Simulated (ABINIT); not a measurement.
## BP (F-43m): the gap against temperature

Wanted: the electron-phonon correction to the gap of BP (F-43m).

Method: DFT LDA, scalar-relativistic, plane waves, PseudoDojo norm-conserving pseudopotentials, in ABINIT 10.8.3.

**Measured values to reproduce.**

“Thermal expansion coefficients of high thermal conducting BAs and BP materials” (2019, arxiv:1906.04101) reports for BP, zinc blende, by single-crystal XRD (Mo K-alpha) (metal-flux-grown single crystal, 100 K): lattice constant a (cubic a at 100 K) 4.5383 ± 0.0008 Å.

“Boron phosphide under pressure: in situ study by Raman scattering and X-ray diffraction” (2015, arxiv:1505.05714) reports for BP, zinc blende, by Raman scattering, 514.5 nm, backscattering (synthetic BP; powder or crystal not specified, 300 K): Raman mode (TO at Gamma (T2), ambient spectrum) 794 cm⁻¹ [very weak band; the pressure fit in the same paper quotes about 797 cm-1].

Report form: the programs' logs are mostly left out.

## 1. Set-up

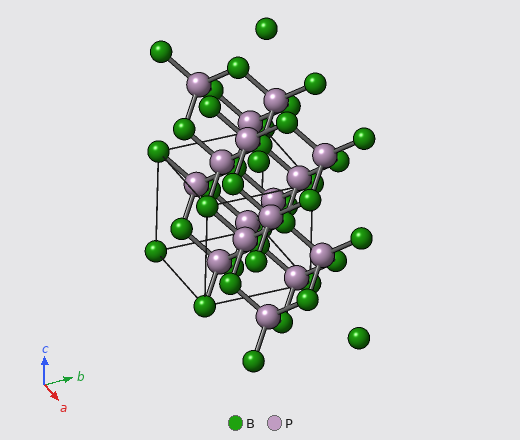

The starting structure, seen slightly off an axis (boron green, phosphorus pink). 2×1×2 cells are drawn. This picture shows the conventional cell, with its axes. Bonds to atoms that aren't drawn are left out. Some periodic images of atoms are drawn too.

Structure file:

```cif
data_structure
_symmetry_space_group_name_H-M 'P 1'
_symmetry_Int_Tables_number 1
_cell_length_a 3.2089
_cell_length_b 3.2089
_cell_length_c 3.2089
_cell_angle_alpha 60.000
_cell_angle_beta 60.000
_cell_angle_gamma 60.000
_cell_volume 23.36
loop_
_atom_site_label
_atom_site_type_symbol
_atom_site_fract_x
_atom_site_fract_y
_atom_site_fract_z
_atom_site_occupancy
B1 B 0.00000 0.00000 0.00000 1
P2 P 0.25000 0.25000 0.25000 1
```

## 2. A first look

A first run with smearing and empty bands tells whether the crystal has a gap, which decides between fixed occupations and smearing later on.

Contents of probe.abi:

```
# ground state
tolvrs 1.0d-08
prtden 1
prtwf 1
prtpot 1

# basis, mesh and filling
ecut 34.0
ngkpt 6 6 6
nshiftk 1
shiftk 0.0 0.0 0.0
istwfk *1
occopt 7
tsmear 0.005
nband 9
nstep 100
diemac 9.0
prtebands 0
prtgsr 0
useylm 1

# cell and atoms
acell 6.063848758 6.063848758 6.063848758
rprim 
    -0.7071067812 0.0 0.7071067812
    0.0 0.7071067812 0.7071067812
    -0.7071067812 0.7071067812 0.0
ntypat 2
znucl 5 15
natom 2
typat 1 2
xred 
    0.0 0.0 0.0
    0.25 0.25 0.25
pp_dirpath "./pseudo"
pseudos "B.upf, P.upf"
```

On the command line:

```console
$ OMP_NUM_THREADS=1 mpirun -n 16 abinit probe.abi > probe.log
```

Elapsed: 1.9 s, on 16 MPI ranks of Arm Neoverse V2, shared host.

Read from the output:

```
volume per atom   : 11.68 Å³
pressure          : -5.583 GPa
gap on the k-mesh : 1.314 eV
```

A gap of 1.3 eV opens on this mesh, so the crystal is taken as an insulator; the printed pressure holds the stress of the finite basis too.

## 3. Relaxation

The harmonic expansion needs vanishing forces, and a free crystal bears no stress, so cell and atoms are brought to rest. Stress is more sensitive to the basis than forces are: the last 3 Ha under the cutoff are smoothed with ecutsm, and the cutoff is raised above that of the later runs.

Contents of relax.abi:

```
# relaxation
ionmov 2
optcell 2
dilatmx 1.08
ntime 40
tolmxf 1.0d-05
tolvrs 1.0d-14
prtwf 0
prtden 0
chksymtnons 0

# basis, mesh and filling
ecut 42.0
ecutsm 3.0
ngkpt 10 10 10
nshiftk 1
shiftk 0.0 0.0 0.0
istwfk *1
occopt 1
nband 4
nstep 100
diemac 9.0
prtebands 0
prtgsr 0
useylm 1

# cell and atoms
acell 6.063848758 6.063848758 6.063848758
rprim 
    -0.7071067812 0.0 0.7071067812
    0.0 0.7071067812 0.7071067812
    -0.7071067812 0.7071067812 0.0
ntypat 2
znucl 5 15
natom 2
typat 1 2
xred 
    0.0 0.0 0.0
    0.25 0.25 0.25
pp_dirpath "./pseudo"
pseudos "B.upf, P.upf"
```

On the command line:

```console
$ OMP_NUM_THREADS=1 mpirun -n 16 abinit relax.abi > relax.log
```

The job ended after 5.6 s (16 MPI ranks).

Relaxation path:

| step | energy less that of the first step (eV) | largest force (eV/Å) | volume (Å³) |
| --- | --- | --- | --- |
| 1 | 0.0000 | 0.0000 | 23.36 |
| 2 | -0.0103 | 0.0000 | 22.97 |
| 3 | -0.0138 | 0.0000 | 22.57 |
| 4 | -0.0138 | 0.0000 | 22.59 |

| conventional cell, symmetrised | before | after | change |
| --- | --- | --- | --- |
| a (Å) | 4.538 | 4.487 | -1.1 % |
| b (Å) | 4.538 | 4.487 | -1.1 % |
| c (Å) | 4.538 | 4.487 | -1.1 % |
| volume (Å³/atom) | 11.68 | 11.29 | -3.3 % |

Final coordinates:

```xyz
2
Lattice="-2.2436 0.0000 2.2436 0.0000 2.2436 2.2436 -2.2436 2.2436 0.0000" Properties=species:S:1:pos:R:3 pbc="T T T"
B     0.0000    0.0000    0.0000
P    -1.1218    1.1218    1.1218
```

Numbers from this step:

- volume per atom: 11.29 Å³
- pressure: -0.001871 GPa

The volume changes by -3.3 % in this run and stands -3.3 % from the first cell.

## 4. Self-consistent run for the response

First-order wavefunctions inherit every error of the ground state, hence the very tight tolvrs.

Contents of gs.abi:

```
# ground state
tolvrs 1.0d-16
prtden 1
prtwf 1
prtpot 1

# basis, mesh and filling
ecut 34.0
ngkpt 12 12 12
nshiftk 1
shiftk 0.0 0.0 0.0
istwfk *1
occopt 1
nband 4
nstep 100
diemac 9.0
prtebands 0
prtgsr 0
useylm 1

# cell and atoms
acell 5.995999681 5.995999681 5.995999681
rprim 
    -0.7071067812 0.0 0.7071067812
    0.0 0.7071067812 0.7071067812
    -0.7071067812 0.7071067812 0.0
ntypat 2
znucl 5 15
natom 2
typat 1 2
xred 
    0.0 0.0 0.0
    0.25 0.25 0.25
pp_dirpath "./pseudo"
pseudos "B.upf, P.upf"
```

On the command line:

```console
$ OMP_NUM_THREADS=1 mpirun -n 16 abinit gs.abi > gs.log
```

The job ended after 2.3 s (16 MPI ranks).

Numbers from this step:

```
pressure : -0.1742 GPa
```

The cell stands at -0.17 GPa: the relaxation ran with a smoothed and higher cutoff and on another k mesh.

## 5. Empty bands

Empty bands on the ground state's density check that the gap assumed so far is there in this cell.

Contents of gap.abi:

```
# empty bands on the ground state's density
iscf -2
getden_filepath "gso_DEN"
tolwfr 1.0d-12
nbdbuf 2
prtwf 0

# basis, mesh and filling
ecut 34.0
ngkpt 12 12 12
nshiftk 1
shiftk 0.0 0.0 0.0
istwfk *1
occopt 1
nband 8
nstep 100
diemac 9.0
prtebands 0
prtgsr 0
useylm 1

# cell and atoms
acell 5.995999681 5.995999681 5.995999681
rprim 
    -0.7071067812 0.0 0.7071067812
    0.0 0.7071067812 0.7071067812
    -0.7071067812 0.7071067812 0.0
ntypat 2
znucl 5 15
natom 2
typat 1 2
xred 
    0.0 0.0 0.0
    0.25 0.25 0.25
pp_dirpath "./pseudo"
pseudos "B.upf, P.upf"
```

On the command line:

```console
$ OMP_NUM_THREADS=1 mpirun -n 16 abinit gap.abi > gap.log
```

It took 2.2 s on 16 MPI ranks.

This step gave:

```yaml
gap_on_the_k_mesh: 1.157 eV
```

In this cell the gap on the mesh is 1.2 eV, indirect (smallest direct 3.4 eV), so fixed occupations hold.

## 6. Linear response at Γ

The derivative of the wavefunctions by k comes first, since the response to a field is built on it; then the field and the displacements that symmetry doesn't supply are solved at q = 0.

It reads the wavefunctions written in step 4.

Contents of dfpt_gamma.abi:

```
ndtset 2

# common to the responses
getwfk_filepath "gso_WFK"
kptopt 2
nqpt 1
qpt 0.0 0.0 0.0
asr 0
chneut 0

# d/dk
rfelfd1 2
rfdir1 1 1 1
iscf1 -3
tolwfr1 1.0d-20

# displacements, field
rfphon2 1
rfatpol2 1 2
rfdir2 1 1 1
rfelfd2 3
getddk2 1
tolvrs2 1.0d-10
prtwf2 0
prtpot2 1

# basis, mesh and filling
ecut 34.0
ngkpt 12 12 12
nshiftk 1
shiftk 0.0 0.0 0.0
istwfk *1
occopt 1
nband 4
nstep 100
diemac 9.0
prtebands 0
prtgsr 0
useylm 1

# cell and atoms
acell 5.995999681 5.995999681 5.995999681
rprim 
    -0.7071067812 0.0 0.7071067812
    0.0 0.7071067812 0.7071067812
    -0.7071067812 0.7071067812 0.0
ntypat 2
znucl 5 15
natom 2
typat 1 2
xred 
    0.0 0.0 0.0
    0.25 0.25 0.25
pp_dirpath "./pseudo"
pseudos "B.upf, P.upf"
```

On the command line:

```console
$ OMP_NUM_THREADS=1 mpirun -n 16 abinit dfpt_gamma.abi > dfpt_gamma.log
```

Wall time 32 s (16 MPI ranks); 8.5 min of CPU time.

This step gave:

| Item | Value |
| --- | --- |
| miss of the charge sum rule | 0.003613 e |
| largest acoustic frequency at the zone centre before the sum rule | 0.24 cm⁻¹ |
| highest optical zone-centre mode (no LO-TO term) | 821.1 cm⁻¹ |
| lowest optical zone-centre mode | 821.1 cm⁻¹ |
| mean high-frequency dielectric constant | 9.160 |
| largest Born charge in size (third of the trace) | 0.6444 e |

Born charge (rows field, columns displacement), before the sum rule (e), principal values of the symmetric part by kind of site:

| atom | atoms with these values | low | middle | high | mean |
| --- | --- | --- | --- | --- | --- |
| B1 | 1 | -0.6444 | -0.6444 | -0.6444 | -0.6444 |
| P2 | 1 | 0.6408 | 0.6408 | 0.6408 | 0.6408 |

In full for P2:

```
0.6408 0.0000 0.0000
0.0000 0.6408 0.0000
0.0000 0.0000 0.6408
```

High-frequency dielectric tensor:

```
9.16 0.00 0.00
0.00 9.16 0.00
0.00 0.00 9.16
```

The acoustic modes at Γ come out as far as 0.2 cm⁻¹ from zero, where they should vanish, a small numerical error; the Born charges miss their sum rule by 0.0036 e, which is good.

## 7. Phonons on a q mesh

Linear response treats each wavevector of the 4×4×4 mesh in the unit cell; the first-order potentials are kept for the electron-phonon matrix elements.

Contents of dfpt_q.abi:

```
ndtset 7

# wavevectors
qpt1 0.25 0.0 0.0
qpt2 0.5 0.0 0.0
qpt3 0.25 0.25 0.0
qpt4 0.5 0.25 0.0
qpt5 -0.25 0.25 0.0
qpt6 0.5 0.5 0.0
qpt7 -0.25 0.5 0.25

# displacements
getwfk_filepath "gso_WFK"
getwfq_filepath "gso_WFK"
kptopt 3
nqpt 1
rfphon 1
rfatpol 1 2
rfdir 1 1 1
tolvrs 1.0d-10
prtwf 0
prtpot 1

# basis, mesh and filling
ecut 34.0
ngkpt 12 12 12
nshiftk 1
shiftk 0.0 0.0 0.0
istwfk *1
occopt 1
nband 4
nstep 100
diemac 9.0
prtebands 0
prtgsr 0
useylm 1

# cell and atoms
acell 5.995999681 5.995999681 5.995999681
rprim 
    -0.7071067812 0.0 0.7071067812
    0.0 0.7071067812 0.7071067812
    -0.7071067812 0.7071067812 0.0
ntypat 2
znucl 5 15
natom 2
typat 1 2
xred 
    0.0 0.0 0.0
    0.25 0.25 0.25
pp_dirpath "./pseudo"
pseudos "B.upf, P.upf"
```

On the command line:

```console
$ OMP_NUM_THREADS=1 mpirun -n 16 abinit dfpt_q.abi > dfpt_q.log
```

Elapsed: 5.2 min, on 16 MPI ranks.

Numbers from this step:

| Quantity | Value |
| --- | --- |
| lowest mode on the q mesh (acoustic ones at the zone centre apart) | 179.0 cm⁻¹ |

Frequencies (cm⁻¹) before the sum rule at the irreducible wavevectors but Γ, which is solved apart; negative means imaginary. Frequencies by wavevector:

| q (fractions) | star | mode 1 | mode 2 | mode 3 | mode 4 | mode 5 | mode 6 |
| --- | --- | --- | --- | --- | --- | --- | --- |
| 0.25 0 0 | 8 | 179 | 179 | 352.2 | 794.9 | 794.9 | 810.5 |
| 0.5 0 0 | 4 | 223.8 | 223.8 | 518 | 775.7 | 782.6 | 782.6 |
| 0.25 0.25 0 | 6 | 241.2 | 241.2 | 368.1 | 765.8 | 765.8 | 823.5 |
| 0.5 0.25 0 | 24 | 284.7 | 367.7 | 465.3 | 718.2 | 746.9 | 805.5 |
| -0.25 0.25 0 | 12 | 263 | 358.1 | 418.8 | 730.1 | 758.5 | 807.5 |
| 0.5 0.5 0 | 3 | 312.9 | 312.9 | 536.8 | 729.6 | 729.6 | 804.1 |
| -0.25 0.5 0.25 | 6 | 370.5 | 417.6 | 444.3 | 683.6 | 729.7 | 802 |

## 8. Interpolated phonon bands

anaddb transforms the dynamical matrices to force constants, with the dipole-dipole part treated apart, and back along the path; points of the mesh come back as solved, but for the sum rule and, in polar crystals, the LO-TO term at Γ; the rest is interpolation.

Contents of anaddb.abi:

```
ddb_filepath "all_DDB"
output_file "anaddb.abo"
outdata_prefix "anaddb"
ifcflag 1
ngqpt 4 4 4
nqshft 1
q1shft 0.0 0.0 0.0
asr 1
chneut 1
dipdip 1
dipquad 0
quadquad 0
enunit 0
eivec 0
nph1l 62
qph1l 
    0.0 5.0d-06 5.0d-06 1.0
    0.0 0.05 0.05 1.0
    0.0 0.1 0.1 1.0
    0.0 0.15 0.15 1.0
    0.0 0.2 0.2 1.0
    0.0 0.25 0.25 1.0
    0.0 0.3 0.3 1.0
    0.0 0.35 0.35 1.0
    0.0 0.4 0.4 1.0
    0.0 0.45 0.45 1.0
    0.0 0.5 0.5 1.0
    0.0 0.5125 0.4875 1.0
    0.0 0.525 0.475 1.0
    0.0 0.5375 0.4625 1.0
    0.0 0.55 0.45 1.0
    0.0 0.5625 0.4375 1.0
    0.0 0.575 0.425 1.0
    0.0 0.5875 0.4125 1.0
    0.0 0.6 0.4 1.0
    0.0 0.6125 0.3875 1.0
    0.0 0.625 0.375 1.0
    -0.375 0.375 0.0 1.0
    -0.3375 0.3375 0.0 1.0
    -0.3 0.3 0.0 1.0
    -0.2625 0.2625 0.0 1.0
    -0.225 0.225 0.0 1.0
    -0.1875 0.1875 0.0 1.0
    -0.15 0.15 0.0 1.0
    -0.1125 0.1125 0.0 1.0
    -0.075 0.075 0.0 1.0
    -0.0375 0.0375 0.0 1.0
    0.0 5.0d-06 0.0 1.0
    0.0 0.05 0.0 1.0
    0.0 0.1 0.0 1.0
    0.0 0.15 0.0 1.0
    0.0 0.2 0.0 1.0
    0.0 0.25 0.0 1.0
    0.0 0.3 0.0 1.0
    0.0 0.35 0.0 1.0
    0.0 0.4 0.0 1.0
    0.0 0.45 0.0 1.0
    0.0 0.5 0.0 1.0
    -0.025 0.5 0.025 1.0
    -0.05 0.5 0.05 1.0
    -0.075 0.5 0.075 1.0
    -0.1 0.5 0.1 1.0
    -0.125 0.5 0.125 1.0
    -0.15 0.5 0.15 1.0
    -0.175 0.5 0.175 1.0
    -0.2 0.5 0.2 1.0
    -0.225 0.5 0.225 1.0
    -0.25 0.5 0.25 1.0
    -0.225 0.5 0.275 1.0
    -0.2 0.5 0.3 1.0
    -0.175 0.5 0.325 1.0
    -0.15 0.5 0.35 1.0
    -0.125 0.5 0.375 1.0
    -0.1 0.5 0.4 1.0
    -0.075 0.5 0.425 1.0
    -0.05 0.5 0.45 1.0
    -0.025 0.5 0.475 1.0
    0.0 0.5 0.5 1.0
```

Contents of mrgddb.in:

```
all_DDB
merged
8
dfpt_gammao_DS2_DDB
dfpt_qo_DS1_DDB
dfpt_qo_DS2_DDB
dfpt_qo_DS3_DDB
dfpt_qo_DS4_DDB
dfpt_qo_DS5_DDB
dfpt_qo_DS6_DDB
dfpt_qo_DS7_DDB
```

On the command line:

```console
$ mrgddb < mrgddb.in > mrgddb.log
$ OMP_NUM_THREADS=1 anaddb anaddb.abi > anaddb.log
```

The job ended after 0.75 s (1 thread).

This step gave:

| Property | Result |
| --- | --- |
| lowest frequency on the path | 0 cm⁻¹ |

Anaddb, dipole-dipole term. Phonon branches along the path, in cm⁻¹:

| point | branch 1 | branch 2 | branch 3 | branch 4 | branch 5 | branch 6 |
| --- | --- | --- | --- | --- | --- | --- |
| Γ | 0 | 0 | 0 | 821 | 821 | 829 |
| X | 313 | 313 | 537 | 730 | 730 | 804 |
| U | 310 | 405 | 480 | 692 | 734 | 808 |
| jump to K | 310 | 405 | 480 | 692 | 734 | 808 |
| Γ | 0 | 0 | 0 | 821 | 821 | 829 |
| L | 224 | 224 | 518 | 776 | 783 | 783 |
| W | 370 | 418 | 444 | 684 | 730 | 802 |
| X | 313 | 313 | 537 | 730 | 730 | 804 |

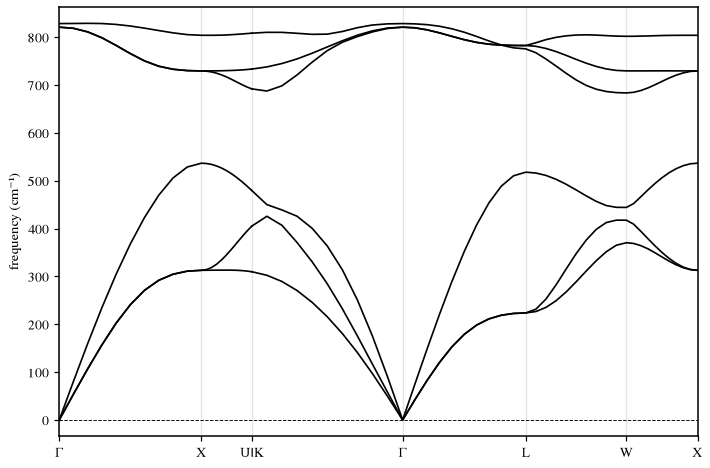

Phonon branches along the path.

All branches are real along the path.

## 9. Density of states

Sums over the zone need many more wavevectors than were solved, so the interpolation is sampled on a dense mesh.

Contents of anaddb.abi:

```
ddb_filepath "all_DDB"
output_file "anaddb.abo"
outdata_prefix "anaddb"
ifcflag 1
ngqpt 4 4 4
nqshft 1
q1shft 0.0 0.0 0.0
asr 1
chneut 1
dipdip 1
dipquad 0
quadquad 0
prtdos 2
ng2qpt 17 17 17
dosdeltae 4.5563e-06
ntemper 11
temperinc 100.0
tempermin 0.0
```

On the command line:

```console
$ OMP_NUM_THREADS=1 anaddb anaddb.abi > anaddb.log
```

Wall time 2.9 s (1 thread).

Read from the output:

```yaml
share_of_modes_beyond_3i_cm_minus1_on_the_dense_interpolated_mesh: 0
zero_point_energy_per_atom: 102.9 meV
heat_capacity_at_300_k: 14.46 J/(mol atoms K)
vibrational_entropy_at_300_k: 9.841 J/(mol atoms K)
```

The phonon density of states has structure finer than the step of the table below, so its rows give means over 50 cm⁻¹, whole bins alone (the curve runs from -30 to 850 cm⁻¹). Peaks (cm⁻¹: height): 315.0: 0.0165, 735.0: 0.0328, 805.0: 0.125.

Tetrahedra. Table of phonon density of states by wavenumber; means over each step:

| wavenumber (cm⁻¹) | phonon density of states (1/cm⁻¹/cell) |
| --- | --- |
| 0 | 1.5e-6 |
| 50 | 1.1e-4 |
| 100 | 5.6e-4 |
| 150 | 0.00150 |
| 200 | 0.00401 |
| 250 | 0.00987 |
| 300 | 0.0134 |
| 350 | 0.00926 |
| 400 | 0.00672 |
| 450 | 0.00961 |
| 500 | 0.00488 |
| 550 | 1.1e-4 |
| 600 | 0 |
| 650 | 0 |
| 700 | 0.00861 |
| 750 | 0.0238 |
| 800 | 0.0272 |

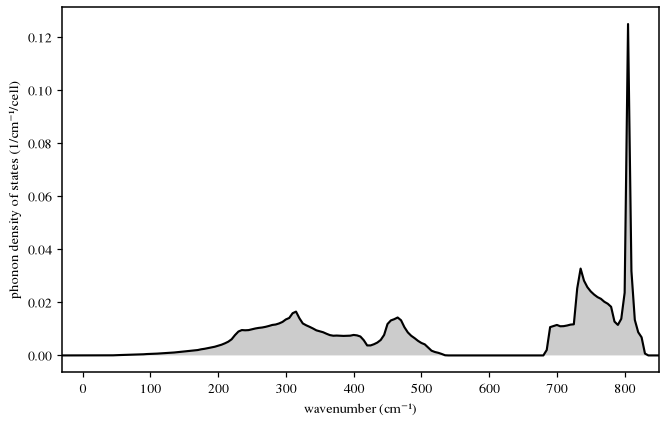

Phonon density of states, plotted against wavenumber.

Harmonic thermodynamic functions per atom, summed over the density of states scaled to three modes an atom; melting is ignored. Thermodynamic functions:

| T (K) | F_vib (meV/atom) | S (J/mol-atom/K) | C_V (J/mol-atom/K) |
| --- | --- | --- | --- |
| 0 | 102.9 | 0 | 0 |
| 50 | 102.9 | 0.096 | 0.365 |
| 100 | 102.7 | 1.019 | 2.898 |
| 200 | 99.66 | 5.027 | 9.325 |
| 300 | 91.97 | 9.841 | 14.46 |
| 400 | 79.32 | 14.5 | 17.81 |
| 500 | 62.07 | 18.72 | 19.91 |
| 600 | 40.69 | 22.47 | 21.24 |
| 700 | 15.63 | 25.82 | 22.12 |
| 800 | -12.7 | 28.81 | 22.73 |
| 900 | -43.99 | 31.52 | 23.16 |
| 1000 | -77.95 | 33.97 | 23.49 |

At 300 K the heat capacity has reached 58 % of the Dulong-Petit value.

## 10. Zone-centre analysis

anaddb reads the merged derivatives, imposes the acoustic sum rule and charge neutrality, and adds the LO-TO term along chosen directions.

Contents of anaddb.abi:

```
ddb_filepath "gamma_DDB"
output_file "anaddb.abo"
outdata_prefix "anaddb"
asr 1
chneut 1
enunit 2
eivec 1
nph1l 1
qph1l 0.0 0.0 0.0 1.0
dieflag 1
nph2l 3
qph2l 
    1.0 0.0 0.0 0.0
    0.0 0.0 1.0 0.0
    1.0 1.0 1.0 0.0
```

Contents of mrgddb.in:

```
gamma_DDB
merged
2
dfpt_gammao_DS2_DDB
gso_DDB
```

On the command line:

```console
$ mrgddb < mrgddb.in > mrgddb.log
$ OMP_NUM_THREADS=1 anaddb anaddb.abi > anaddb.log
```

Wall time 0.52 s (1 thread).

Numbers from this step:

| Item | Value |
| --- | --- |
| mean static dielectric constant | 9.326 |
| highest mode moved by the LO-TO term | 828.6 cm⁻¹ |

No LO-TO term; unit eigenvectors of the mass-weighted matrix, from anaddb's displacements. The modes at Γ (shares of kinetic energy by element, %):

| mode | frequency (cm⁻¹) | symmetry | B % | P % |
| --- | --- | --- | --- | --- |
| 1 | 0.0 | acoustic | 26 | 74 |
| 2 | 0.0 | acoustic | 26 | 74 |
| 3 | 0.0 | acoustic | 26 | 74 |
| 4 | 821.1 | T2 | 74 | 26 |
| 5 | 821.1 | T2 | 74 | 26 |
| 6 | 821.1 | T2 | 74 | 26 |

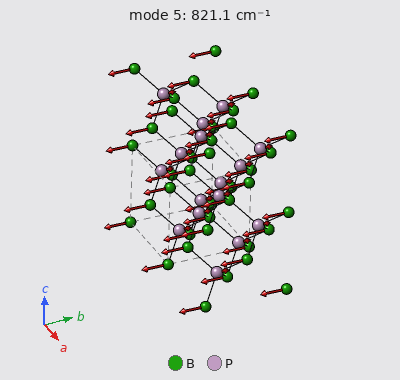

Displacement patterns of mode 5 at Γ; arrows are exaggerated. Bonds to atoms that aren't drawn are left out. 2×1×2 conventional cells are drawn. Some periodic images of atoms are drawn too.

Trace of the oscillator strength, degenerate modes summed. Lines of the infrared spectrum (strongest = 100):

| position (cm⁻¹) | lines merged | IR intensity, relative |
| --- | --- | --- |
| 821 | 3 | 100 |

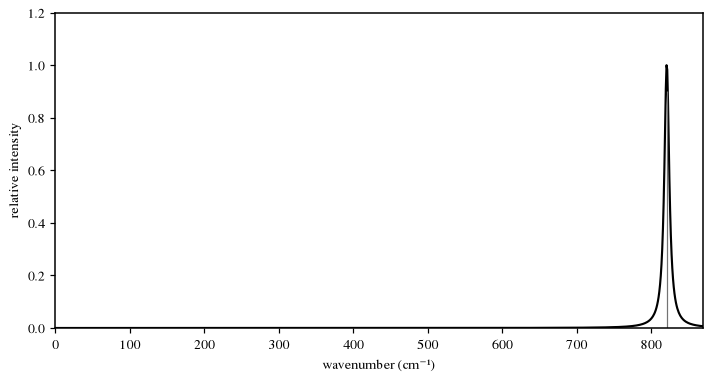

The infrared spectrum, broadened with Lorentzians of width 8 cm⁻¹; bars mark the lines.

Static dielectric tensor (ions relaxed, fixed cell):

```
9.33 0.00 0.00
0.00 9.33 0.00
0.00 0.00 9.33
```

## 11. Levels on a dense mesh

The self-energy needs states at k+q for every q of the fine mesh, and a few empty bands; the higher ones come from a Sternheimer equation.

Contents of nscf.abi:

```
# bands on a dense mesh
iscf -2
getden_filepath "gso_DEN"
tolwfr 1.0d-16
nbdbuf 2
prtwf 1

# basis, mesh and filling
ecut 34.0
ngkpt 24 24 24
nshiftk 1
shiftk 0.0 0.0 0.0
istwfk *1
occopt 1
nband 12
nstep 100
diemac 9.0
prtebands 0
prtgsr 0
useylm 1

# cell and atoms
acell 5.995999681 5.995999681 5.995999681
rprim 
    -0.7071067812 0.0 0.7071067812
    0.0 0.7071067812 0.7071067812
    -0.7071067812 0.7071067812 0.0
ntypat 2
znucl 5 15
natom 2
typat 1 2
xred 
    0.0 0.0 0.0
    0.25 0.25 0.25
pp_dirpath "./pseudo"
pseudos "B.upf, P.upf"
```

On the command line:

```console
$ OMP_NUM_THREADS=1 mpirun -n 16 abinit nscf.abi > nscf.log
```

Run time: 7.8 s. Hardware: 16 MPI ranks; 2 min of CPU time.

## 12. Band edges against temperature

Fan and Debye-Waller terms are first summed on the solved q mesh alone.

Contents of zpr.abi:

```
# electron-phonon self-energy
optdriver 7
eph_task 4
getwfk_filepath "nscfo_WFK"
getddb_filepath "all_DDB"
getdvdb_filepath "all_DVDB"
getpot_filepath "gso_POT"
eph_stern 1
ddb_ngqpt 4 4 4
eph_ngqpt_fine 4 4 4
eph_intmeth 1
zcut 0.1 eV
tmesh 0.0 100.0 9
gw_qprange 0
symsigma 1
eph_np_pqbks 1 16 1 1 1
dipquad 0
quadquad 0
prtphdos 0
ph_nqpath 0

# basis, mesh and filling
ecut 34.0
ngkpt 24 24 24
nshiftk 1
shiftk 0.0 0.0 0.0
istwfk *1
occopt 1
nband 10
nstep 100
diemac 9.0
prtebands 0
prtgsr 0
useylm 1

# cell and atoms
acell 5.995999681 5.995999681 5.995999681
rprim 
    -0.7071067812 0.0 0.7071067812
    0.0 0.7071067812 0.7071067812
    -0.7071067812 0.7071067812 0.0
ntypat 2
znucl 5 15
natom 2
typat 1 2
xred 
    0.0 0.0 0.0
    0.25 0.25 0.25
pp_dirpath "./pseudo"
pseudos "B.upf, P.upf"
```

On the command line:

```console
$ OMP_NUM_THREADS=1 mpirun -n 16 abinit zpr.abi > zpr.log
```

The job ended after 3.1 s (16 MPI ranks).

This step gave:

| Property | Result |
| --- | --- |
| Kohn-Sham gap on the mesh | 1.157 eV |
| zero-point shift of the gap | -116 meV |
| shift of the gap at 300 K | -124 meV |

At zero temperature. Terms at the band edges:

| edge | k (fractions) | Kohn-Sham level (eV) | Fan (meV) | Debye-Waller (meV) | sum (meV) | Z |
| --- | --- | --- | --- | --- | --- | --- |
| valence top | 0 0 0 | 7.657 | -697 | 771 | 75 | 0.953 |
| conduction bottom | 0.41667 0.41667 0 | 8.814 | -223 | 183 | -41 | 0.971 |

[end of part 1 of 2]

[Host names and launcher messages were left out of these logs when they were recorded.]

[Logs are printed without paths, hosts, clocks, repeated set-up lines and the standing remarks that a program may print on its own settings, such as how far it seeks lower states.]

[Hosts, paths, dates, database ids (printed as entryN), source tags and the programs' standing remarks are cut or masked in the printed files.]
